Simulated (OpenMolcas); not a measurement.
**CH (SMILES [CH]): levels of theory compared**

Aim: a comparison of 3 runs (ROHF/6-31G*, UM06-2X/6-31G*, UPBE0/6-31G*) of CH. 

The calculation is run with OpenMolcas 26.06.

**What is known from experiment.**

**Q: What was measured, and how?**

A: Both sources treat gas-phase CH. One fits rovibronic lines from laboratory and stellar spectra together [1]. The other records the C²Σ⁺–X²Π bands by pulsed cavity ring-down spectroscopy in a supersonic acetylene/argon slit-jet plasma, and fits them jointly with earlier lines [2]. Uncertainties on the fitted constants are one standard deviation. Values are for ¹²CH unless ¹³CH is named.

**Q: How long is the bond?**

A: In the X²Π ground state the equilibrium length is 1.1198 Å [1]. It is 1.1037 Å in A²Δ and 1.1637 Å in B²Σ⁻ [1]; the last appears to rest on two fitted levels, v = 0 and 1.

For C²Σ⁺ the sources disagree: 1.12777 Å [1] against 1.115798 ± 0.000017 Å [2]. The second is consistent with the equilibrium rotational constant of 14.5634 ± 0.0004 cm⁻¹ [2]. The first is the length that follows from the v = 0 constant, so it appears to be an r₀ value listed as r_e, and the shorter length is the one to compare with a computed minimum.

**Q: What are the rotational constants of the individual levels?**

A: For v = 0 they are 14.19225 ± 0.00006 cm⁻¹ in X²Π, 14.57906 ± 0.00006 cm⁻¹ in A²Δ and 12.6403 ± 0.0002 cm⁻¹ in B²Σ⁻ [1]. Ground-state ¹³CH has 14.1084 ± 0.0001 cm⁻¹ [1].

For C²Σ⁺, v = 0, the two fits give 14.25572 ± 0.00009 cm⁻¹ [1] and 14.25556 ± 0.00004 cm⁻¹ [2], the latter from a larger set of lines. The constant falls to 13.5144 ± 0.0003 cm⁻¹ in v = 1 and 12.6058 ± 0.0004 cm⁻¹ in v = 2 [2].

**Q: What are the vibrational frequencies?**

A: The ground-state fundamental lies at 2732.979 ± 0.001 cm⁻¹, and at 2725.167 ± 0.002 cm⁻¹ in ¹³CH [1]. The harmonic frequency of the ground state is 2860.92 cm⁻¹ [1]. Anharmonicity thus lowers the fundamental by 128 cm⁻¹, and a harmonic calculation is to be set against the higher figure.

The harmonic frequency is 2923.38 cm⁻¹ in A²Δ [1]. In C²Σ⁺ it is 2853.17 cm⁻¹ [1] or 2853.42 ± 0.03 cm⁻¹ [2].

**Q: What are the electronic and dissociation energies?**

A: Measured between potential minima, A²Δ lies 23148.74 cm⁻¹ above the ground state [1]. C²Σ⁺ lies 31809.64 cm⁻¹ [1] or 31809.54 ± 0.01 cm⁻¹ [2] above it. The C–X origin between the v = 0 levels is at 31791.6484 ± 0.0006 cm⁻¹ [2].

The spin-orbit constant for v = 0 is 28.143 ± 0.008 cm⁻¹ in ground-state ¹³CH and −1.102 ± 0.001 cm⁻¹ in A²Δ of ¹²CH [1].

The ground-state well depth D_e is 29374 ± 10 cm⁻¹, quoted from earlier work [1]. The dissociation energy from the lowest level, D₀, is given as 27960 ± 10 cm⁻¹ [1]. The two differ by the zero-point energy and do not appear to be independent determinations.

Sources

[1] "CH in stellar atmospheres: an extensive linelist" (2014, arXiv:1410.4005)
[2] "Cavity Ring-down UV spectroscopy of the C$^2\Sigma^+$-X$^2\Pi$ electronic transition of CH" (2019, arXiv:1905.00251)

This is context; the session makes no direct comparison.

### 1 The structure to begin with

CH: 2 atoms, total charge 0, spin state doublet. SMILES: `[CH]`. The C1–H2 distance was set to 1.671 Å, away from the relaxed value.

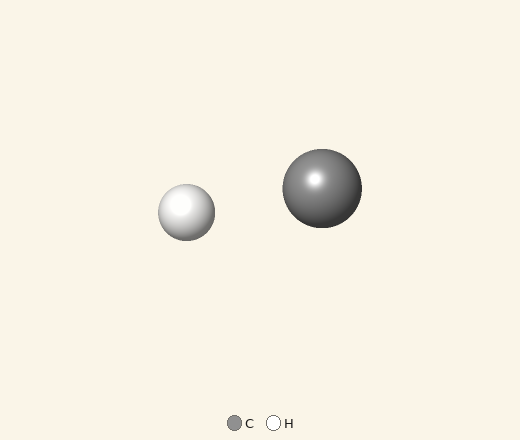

The structure, seen from a chosen angle (carbon grey, hydrogen white).

### 2 The energy at ROHF/6-31G(d) (spherical functions) (run 1)

Contents of step1.input:

```
&GATEWAY
BasLib=$CurrDir
BasisSet
C.6-31Gs....
C1 0.000000 0.000000 -0.557160 angstrom
End of Basis
BasisSet
H.6-31Gs....
H2 0.000000 0.000000 1.114340 angstrom
End of Basis
&SEWARD
&SCF
UHF
Spin=2
PrOrbitals=1 1
&RASSCF
FileOrb=$Project.UnaOrb
Spin=2
Nactel=1 0 0
Inactive=3
Ras2=1
OutOrbitals=Canonical
OrbListing=Nothing
```

The basis set 6-31G* is read from a file made from the Basis Set Exchange's data (not shown).

On the command line:

```bash
$ export MOLCAS_MEM=1860
$ pymolcas step1.input > step1.log
```

The log of the run:

```text
--- Start Module: gateway ---
[...]
--- Stop Module: gateway /rc=_RC_ALL_IS_WELL_ ---
[...]
      Basis functions           16
[...]
--- Start Module: scf ---
[...]
       Convergence after  43 Iterations
[...]
::    Total SCF energy                                -38.1888362457
[...]
      Total spin, S                                     0.5670174062
[...]
--- Stop Module: scf /rc=_RC_ALL_IS_WELL_ ---
[...]
--- Start Module: rasscf ---
[...]
      Number of active orbitals                  1
[...]
      Spin quantum number                      0.5
[...]
      Active orbitals                            1
[...]
      Number of CSFs                             1
[...]
      Number of root(s) required                 1
[...]
      Convergence after  7 iterations
[...]
      printout of CI-coefficients larger than  0.05 for root  1
      energy=     -38.186449
      conf/sym  1     Coeff  Weight
             1  u   1.00000 1.00000
      Natural orbitals and occupation numbers for root  1
      sym 1:   1.000000
      ************************************************************************************************************************
      *                                                    Final results                                                     *
[...]
::    RASSCF root number  1 Total energy:    -38.18644928
[...]
      Total electronic charge=    7.000000
      Total            charge=   -0.000000
[...]
      Dipole Moment (debye):
      Origin of the operator (angstrom)=    0.0000    0.0000   -0.4277
                   X=  1.9831E-14               Y= -3.1368E-13               Z=  1.6029E-01           Total=  1.6029E-01
      Quadrupole Moment (debye*angstrom):
[...]
--- Stop Module: rasscf /rc=_RC_ALL_IS_WELL_ ---
[...]
```

It took 2.9 s on 1 thread of Arm Neoverse V1, shared host; peak memory 0.37 GiB.

### 3 The energy at UM06-2X/6-31G(d) (spherical functions) (run 2)

Contents of test.input:

```
* CH Kohn-Sham DFT

&GATEWAY
 BasLib = $CurrDir
 BasisSet
 C.6-31Gs....
 C1 0.000000 0.000000 -0.557160 angstrom
 End of Basis
 BasisSet
 H.6-31Gs....
 H2 0.000000 0.000000 1.114340 angstrom
 End of Basis

&SEWARD
 GridInput
 Grid=UltraFine
 End of Grid

&SCF
 UHF
 Spin = 2
 KSDFT = M062X
 Thresholds = 1e-10 1e-07 1e-07 1e-05
 PrOrbitals = 1 1
```

The basis set 6-31G* is read from a file made from the Basis Set Exchange's data (not shown).

On the command line:

```bash
$ export MOLCAS_MEM=1860
$ pymolcas test.input > test.log
```

The log of the run:

```text
--- Start Module: gateway ---
[...]
--- Stop Module: gateway /rc=_RC_ALL_IS_WELL_ ---
--- Start Module: seward ---
[...]
      Basis functions           16
--- Stop Module: seward /rc=_RC_ALL_IS_WELL_ ---
--- Start Module: scf ---
[...]
       Convergence after  44 Iterations
[...]
::    Total KS-DFT energy                             -38.3908072624
[...]
      Total spin, S                                     0.5157593202
[...]
      Total electronic charge=    7.000000
      Total            charge=   -0.000000
[...]
      Dipole Moment (debye):
      Origin of the operator (angstrom)=    0.0000    0.0000   -0.4277
                   X=  8.1438E-10               Y=  5.5380E-10               Z=  1.9988E-01           Total=  1.9988E-01
      Quadrupole Moment (debye*angstrom):
[...]
--- Stop Module: scf /rc=_RC_ALL_IS_WELL_ ---
[...]
```

Run time: 13 s. Hardware: 1 thread of Arm Neoverse V1, shared host; peak memory 0.37 GiB.

### 4 The energy at UPBE0/6-31G(d) (spherical functions) (run 3)

Contents of test.inp:

```
* CH Kohn-Sham DFT
>>> EXPORT MOLCAS_PRINT=2

&GATEWAY
  BasLib=$CurrDir
  BasisSet
  C.6-31Gs....
  C1 0.000000 0.000000 -0.557160 angstrom
  End of Basis
  BasisSet
  H.6-31Gs....
  H2 0.000000 0.000000 1.114340 angstrom
  End of Basis

&SEWARD
  GridInput
  Grid=UltraFine
  End of Grid

&SCF
  UHF
  Spin=2
  KSDFT=PBE0
  Thresholds=1e-10 1e-07 1e-07 1e-05
  PrOrbitals=1 1
```

The basis set 6-31G* is read from a file made from the Basis Set Exchange's data (not shown).

On the command line:

```bash
$ export MOLCAS_MEM=1860
$ pymolcas test.inp > test.log
```

The log of the run:

```text
--- Start Module: gateway ---
[...]
--- Stop Module: gateway /rc=_RC_ALL_IS_WELL_ ---
--- Start Module: seward ---
[...]
      Basis functions           16
--- Stop Module: seward /rc=_RC_ALL_IS_WELL_ ---
--- Start Module: scf ---
[...]
       Convergence after  12 Iterations
[...]
::    Total KS-DFT energy                             -38.3599282895
[...]
      Total spin, S                                     0.5064036844
[...]
      Total electronic charge=    7.000000
      Total            charge=   -0.000000
[...]
      Dipole Moment (debye):
      Origin of the operator (angstrom)=    0.0000    0.0000   -0.4277
                   X=  9.8411E-18               Y=  1.7701E-16               Z=  2.4156E-01           Total=  2.4156E-01
      Quadrupole Moment (debye*angstrom):
[...]
--- Stop Module: scf /rc=_RC_ALL_IS_WELL_ ---
[...]
```

Run time: 3.9 s. Hardware: 1 thread of Arm Neoverse V1, shared host; peak memory 0.37 GiB.

### 5 Overview of the runs

| run | level | integration grid | SCF convergence threshold | energy (Eh) | dipole moment (D) | wall time |
| --- | --- | --- | --- | --- | --- | --- |
| 1 | ROHF/6-31G* (spherical functions) | – | – | -38.186449 | 0.16 | 2.9 s |
| 2 | UM06-2X/6-31G* (spherical functions) | UltraFine | 1e-10 | -38.390807 | 0.20 | 13 s |
| 3 | UPBE0/6-31G* (spherical functions) | UltraFine | 1e-10 | -38.359928 | 0.24 | 3.9 s |

### 6 Summary of results

| quantity | value |
| --- | --- |
| run 3: total energy | -38.35993 Eh |
| run 3: dipole moment | 0.24 D |
| run 3: HOMO energy (highest over α and β) | -7.54 eV |
| run 3: LUMO energy (lowest over α and β) | -3.80 eV |
| run 3: ⟨S²⟩ | 0.763 |

**Reading.** The dipole moment runs from 0.16 D (ROHF/6-31G*) to 0.24 D (UPBE0/6-31G*). Totals of different functionals can't be ranked against each other. All runs together took 19 s, the longest 13 s.
